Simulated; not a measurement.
# The hydrogen interstitial H_i (8-fold void) in Be2C (Fm-3m) at charge 0, part 2 of 2

How does the lattice of Be2C (Fm-3m) respond to H_i (8-fold void) at charge 0, and which states lie at the filling edge? The model is a cell of 81 host atoms with 1 H put in.

Plane-wave PAW DFT, PBE; relaxation and single points of a defect supercell.

So far: The starting structure; Relaxing the atoms, PBE.

### 3. Levels and charges at this geometry

Level of this step: plane-wave PAW DFT, PBE; single point of a neutral defect supercell on the structure relaxed with PBE.

The relaxed structure is kept and the sampling changed to a 2×2×2 shifted mesh. This run also reports how far each state near the gap is spread, and the spin density at the nuclei.

The sampling is now a 2×2×2 shifted mesh.

Contents of q0_M1.point/input.yaml:

```yaml
crystal:
  checkpoint: "../q0_M1.relax.run"
  host: checkpoint
basis:
  ecutwfc: 420
  xc_grid: 2
hamiltonian:
  xc: pbe
kpoints:
  mp_grid: { grid: [2, 2, 2], shift: [0.5, 0.5, 0.5] }
magnetization:
  spin_polarized: true
  initial_magnetization: 1
  spin_locking: { lock_magnetization: hard }
scf:
  occupations: { method: fermi_dirac, width: 0.01 }
  max_iter: 60
output:
  forces: true
  eigenvalues: true
  charged_corrections:
    epsilon: 6.98
    static_epsilon: 14.93
    defect_position: [0.166667, 0.833333, 0.833333]
  eigenstates: { localisation: true }
  populations: true
  efg: {}
checkpoint:
  read: "../q0_M1.relax.run"
  write: "../q0_M1.point.run"
  compress: false
  write_wavefunctions: false
  write_every: 100000
```

The run is started by

```
$ dft run input.yaml --threads 2 --pin off --max-ram 3768MiB --backend cpu --events-out ev --progress --plain --runs-dir out
```

Numbers of over 12 decimals in the logs are rounded to 6 here.

Log:

```text
[...]
crystal.checkpoint: the structure is that of <dir>, a `relax` run, at its step 10: its result, under pbe at a charge of 0 e; 82 atoms read, 0 with a starting moment; crystal.structure_sha256 for this input is
[...]
Crystal: 82 atoms, lattice volume = 547.374 Å³
Basis set: ecut = 420 eV, 10777 PW (Γ), exchange–correlation on 128×128×128 points (8 copies of the dense FFT grid, shifted against one another)
Bands: 191, of which v1, the nominal top of the filled ones, is band 109 counted from 1 (108 counted from 0)
Symmetry: 1 space group operations
[...]
k-points: 4 of 8 (time reversal used)
[...]
Stability of the state it starts from, as read at its close in the collinear treatment: not read negative (Ritz values of 1 − χ₀K, real part plus size of imaginary part, from 1.1 to 2.4, by its mixing steps under no symmetry); [...]
Starting moments: Σ|m| = 1 μB on 82 of 82 sites; this step starts from the density that it was given
[...]
iter 1 solved again at ethr=6.56e-4 eV; its pass at ethr=3.10e-3 eV (dr2=1.42e0 eV) is discarded
[...]
SCF iter  10: F=-11815.941401 eV  HF=-11815.941401 eV  |F-HF|=3.36e-9  |Δ(HF+E_count)|=   4.54e-9  Δρ=2.82e-7 (↑1.94e-7 ↓2.82e-7)  dr2=4.30e-9  dr2_m=7.32e-11  M=1.000 μB ∫|m|=1.049 μB  ethr=1.67e-11  ⟨swp⟩=2.5  Hψ=2755  notcnv=0
SCF 1 converged in 10 iterations: F = -11815.941401 eV  dr2 = 4.30e-9
[...]
SCF converged after 10 iterations
[...]
Magnetization: 1.0000 μB (109.0000 up, 108.0000 down)
Absolute magnetization: 1.0504 μB (∫|ρ↑−ρ↓|, with the PAW one-centre terms)
[...]
Per-site moments (μB) at R_I (Å): [(0.000329748, 0.771161), (0.00141329, 0.763239), (0.036183, 0.759296), [... 79 left out ...]
Free energy (F): -11815.941401 eV
[...]
Internal energy: -11815.936684 eV  (E = F + TS)
E sigma→0 (E₀):  -11815.939042 eV
Entropy (-TS):   -0.004718 eV (-0.058 meV/atom)
Fermi energy:    9.396279 (↑ 10.470830, ↓ 9.396279) eV
[...]
--- Forces (eV/Å), atoms counted from 1 ---
  atom   1  Be     0.10619645     0.07326701     0.07361355
  atom   2  Be    -0.06785334     0.06864812     0.06809611
  [... 5 atoms left out ...]
  atom   8  Be     0.44531079    -0.57585017     0.44711015
  [... 7 atoms left out ...]
  atom  16  Be    -0.45127993     0.58608264    -0.45084998
  [... 3 atoms left out ...]
  atom  20  Be     0.44849420     0.45023978    -0.57890940
  atom  21  C      0.01117395     0.01344799     0.63553107
  atom  22  Be    -0.45045647    -0.44912458     0.58653807
  [... 2 atoms left out ...]
  atom  25  Be     0.60318111     0.60234397     0.60398020
  atom  26  Be    -0.62354568    -0.62283054    -0.62179136
  [... 26 atoms left out ...]
  atom  53  Be    -0.58126157     0.45124776     0.45100231
  [... 25 atoms left out ...]
  atom  79  Be     0.59461345    -0.45813897    -0.45812816
  [... 2 atoms left out ...]
  atom  82  H      0.00211853     0.00257854     0.00346373
  max |Σ_I F_I| component: 4.09e-6 eV/Å
--- PAW observables at the nuclei: V_zz in 10²¹ V/m², potentials from the cell's mean, atoms counted from 1 ---
  [... 14 lines on atoms farther from the defect left out ...]
  atom   8  Be V_zz =    +0.050365   η = 0.3384   by run symmetry: allowed
            electrostatic potential = -244.207753 V   contact ρ = 238.563202 e/Å³   contact ρ_s (e/Å³): all electrons +0.020926, valence +0.016365
  [... 14 lines on atoms farther from the defect left out ...]
  atom  16  Be V_zz =    +0.051978   η = 0.2447   by run symmetry: allowed
[...]
atom  20  Be V_zz =    +0.051549   η = 0.3279   by run symmetry: allowed
[...]
atom  21  C  V_zz =    +0.333079   η = 0.1276   by run symmetry: allowed
[...]
atom  22  Be V_zz =    +0.052298   η = 0.2481   by run symmetry: allowed
[...]
atom  25  Be V_zz =    +0.090765   η = 0.0027   by run symmetry: allowed
[...]
atom  26  Be V_zz =    +0.096747   η = 0.0150   by run symmetry: allowed
[...]
atom  53  Be V_zz =    +0.053753   η = 0.3001   by run symmetry: allowed
[...]
atom  79  Be V_zz =    +0.056172   η = 0.2316   by run symmetry: allowed
[...]
atom  82  H  V_zz =    +0.028635   η = 0.1040   by run symmetry: allowed
[...]
--- Band table (eV; the first three rows and the last of 8) ---
[...]
[... further k-points left out ...]
--- Löwdin populations: 82 sites ---
  site symbol       q [e]    m [muB]
     0     Be      0.5512     0.0001
     1     Be      0.5475    -0.0001
  [... 5 atoms left out ...]
     7     Be      0.5570    -0.0005
  [... 7 atoms left out ...]
    15     Be      0.5571    -0.0005
  [... 3 atoms left out ...]
    19     Be      0.5570    -0.0005
    20      C      6.2686     0.0568
    21     Be      0.5571    -0.0005
  [... 2 atoms left out ...]
    24     Be      0.5564    -0.0007
    25     Be      0.5564    -0.0007
  [... 26 atoms left out ...]
    52     Be      0.5570    -0.0005
  [... 25 atoms left out ...]
    78     Be      0.5570    -0.0006
  [... 2 atoms left out ...]
    81      H      1.4278     0.3494
  spilling = 0.075095 (of n_electrons = 217.000000)
```

Elapsed: 2.8 min, on 2 threads of Arm Neoverse V2, shared host; peak memory 1.8 GiB; 5.6 min of CPU time.

Under PBE at a 2×2×2 shifted mesh the largest force component on this structure is 0.64 eV/Å, so it isn't at rest in these settings.

From eigenstates.tsv, first k-point; energies on the run's zero. The participation number counts the atoms that a state is spread over, of 82; bands count from 0.

```csv
spin,band,energy (eV),occupation,participation,largest share on,share
down,103,8.459,1.00,54.6,C39,0.03
down,104,8.460,1.00,54.5,C57,0.03
down,105,8.681,1.00,53.1,C69,0.03
down,106,9.386,0.75,10.4,H82,0.28
down,107,9.391,0.64,47.1,C69,0.03
down,108,9.391,0.62,47.3,C69,0.03
down,109,11.948,0.00,79.9,C57,0.01
down,110,11.948,0.00,79.9,C18,0.02
down,111,12.366,0.00,74.1,Be29,0.02
down,112,12.988,0.00,79.0,Be79,0.02
down,113,12.988,0.00,79.0,Be16,0.02
up,103,8.435,1.00,54.4,C39,0.03
up,104,8.435,1.00,54.4,C57,0.03
up,105,8.610,1.00,43.9,H82,0.08
up,106,8.864,1.00,17.2,H82,0.20
up,107,9.364,1.00,46.9,C69,0.03
up,108,9.364,1.00,46.9,C69,0.03
up,109,11.930,0.00,79.9,C57,0.02
up,110,11.930,0.00,79.9,C18,0.01
up,111,12.329,0.00,74.1,Be29,0.02
up,112,12.970,0.00,78.8,Be79,0.02
up,113,12.971,0.00,78.8,Be16,0.02
```

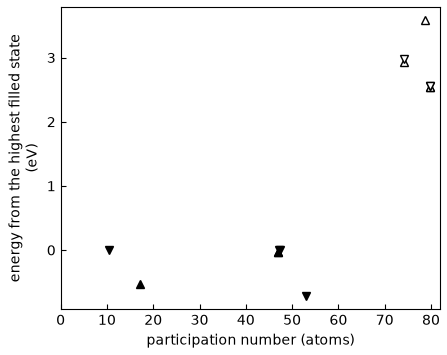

States next to the filling edge at the first k-point: energy against spread. Filled marks are occupied, open marks empty; triangles up and down are the spins.

Valence electrons by atom (Löwdin), nearest atoms first, with the excess over far atoms of the same element, which can also hold differences between inequivalent host sites (the log counts sites from 0):

```csv
atom,distance from the centre (Å),electrons,excess
H82,0.01,1.428,-
Be26,1.80,0.556,0.005
Be25,1.82,0.556,0.005
Be79,1.82,0.557,0.006
Be20,1.83,0.557,0.006
Be16,1.83,0.557,0.006
Be8,1.83,0.557,0.006
Be22,1.83,0.557,0.006
```

The largest moments in the atoms' spheres: H82 0.24, C21 0.04, C9 0.04, C54 0.04, C3 0.04, C48 0.04 μB.

Contact couplings A = (2/3) μ0 ge μB gN μN ρs / (2S h), for each element's most abundant magnetic isotope:

```csv
atom,isotope,distance from the centre (Å),contact spin density (e/Å³),A (MHz)
H82,1H,0.01,0.999,661.7
C21,13C,2.21,0.158,26.3
C9,13C,2.21,0.158,26.3
C54,13C,2.22,0.157,26.2
C3,13C,2.21,0.155,25.8
C48,13C,2.22,0.155,25.8
C36,13C,2.22,0.154,25.7
C57,13C,3.74,0.113,18.9
C39,13C,3.75,0.113,18.8
C33,13C,3.75,0.112,18.7
```

From the caveats of place-levels on the PBE run of this state at a 2×2×2 shifted mesh, each cut to its opening words:

- charge 0 (1 μB): its sublattices stand up to 0.0080 Å off the host's, which by the two runs' forces adds about +0.03 eV to its energy against the host's, and moves the band [...]

### 4. Outcome

| Item | Value |
| --- | --- |
| charge | 0 |
| total moment | 1.00 μB, locked in the input |
| energy gained in the first finished relaxation of this state as set up | 4.61 eV, from the start as set up |
| largest displacement from the places given at the start | 0.07 Å |
| neighbours of H82 | Be 1.80, Be 1.81, Be 1.83, Be 1.83, Be 1.83, Be 1.83, Be 1.83, Be 1.83 Å |
| states at the filling edge | filled in part |
| largest moment in an atom's sphere | 0.24 μB on H82 |

**Reading.** At charge 0 the cell relaxes by 4.61 eV from its start (a figure that depends in part on that start) in its first finished relaxation; after the last one (PBE) atoms stand up to 0.07 Å from the places given at the start. place-levels (PBE) holds charge 0 at 1 μB, and puts (+1/0) at 0.00 eV (with band filling) and (0/−1) at 0.16 eV above the valence top, with a gap of 1.17 eV. The energy fell by 4.613 eV from the randomly displaced start; against the sites as typed, Be26 ends farthest off, by 0.07 Å, once the mean shift is taken out. Under PBE at a 2×2×2 shifted mesh, some levels at the filling edge are filled in part, under a smearing of 0.01 eV. Keep in mind: PBE makes the gap too small and tends to spread out bound carriers; force components of up to 0.64 eV/Å remain in a run at the final settings.

[Logs are printed without paths, hosts, clocks, repeated set-up lines and the standing remarks that a program may print on its own settings, such as how far it seeks lower states.]

[Hosts, paths, dates, database ids (printed as entryN), source tags and the programs' standing remarks are cut or masked in the printed files.]

[A defect's name tells the site on which it was built; relaxed atoms can leave that site.]

[For some hosts the program warned that the k-mesh of the response run may be too coarse for force constants and the static dielectric constant; such warnings are not shown here.]
